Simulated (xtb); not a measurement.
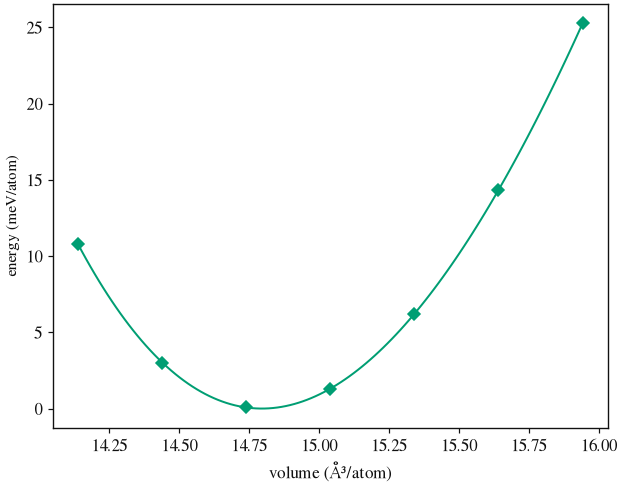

Plotted: energy against volume for Ge₂Mo, space group I4/mmm (No. 139).

The given structure:
```cif
data_structure
_symmetry_space_group_name_H-M 'P 1'
_symmetry_Int_Tables_number 1
_cell_length_a 4.7187
_cell_length_b 4.7187
_cell_length_c 4.7187
_cell_angle_alpha 138.804
_cell_angle_beta 138.804
_cell_angle_gamma 59.675
_cell_volume 45.12
loop_
_atom_site_label
_atom_site_type_symbol
_atom_site_fract_x
_atom_site_fract_y
_atom_site_fract_z
_atom_site_occupancy
Mo1 Mo 0.00000 0.00000 0.00000 1
Ge1 Ge 0.33833 0.33833 0.00000 1
Ge2 Ge 0.66167 0.66167 0.00000 1
```

How it was computed, with xtb 6.7.1: interatomic potential or force field; energies at scaled volumes of the given cell, shape and fractions fixed, counted from the fit's minimum, third-order Birch-Murnaghan fit.

method GFN-FF; potentials GFN FF.

Q: What equilibrium volume and bulk modulus follow from the curve?

A: A third-order Birch–Murnaghan fit gives V0 = 14.80 Å³/atom, B0 = 107 GPa and B′ = 5.5.

Limits of the calculation: periodic GFN-FF energy per atom depends on the supercell; shape and atomic fractions are frozen while scaling, which makes layered, chain and framework solids too stiff.

The computed values:

| volume (Å³/atom) | energy (meV/atom) |
| --- | --- |
| 14.14 | 10.81 |
| 14.44 | 3.00 |
| 14.74 | 0.12 |
| 15.04 | 1.30 |
| 15.34 | 6.18 |
| 15.64 | 14.34 |
| 15.94 | 25.25 |

Time and hardware: the xtb run behind this took 0.18 s of wall time on one thread of Arm Neoverse V1. Command: `xtb POSCAR --gfnff --grad`. The host was shared with other jobs.
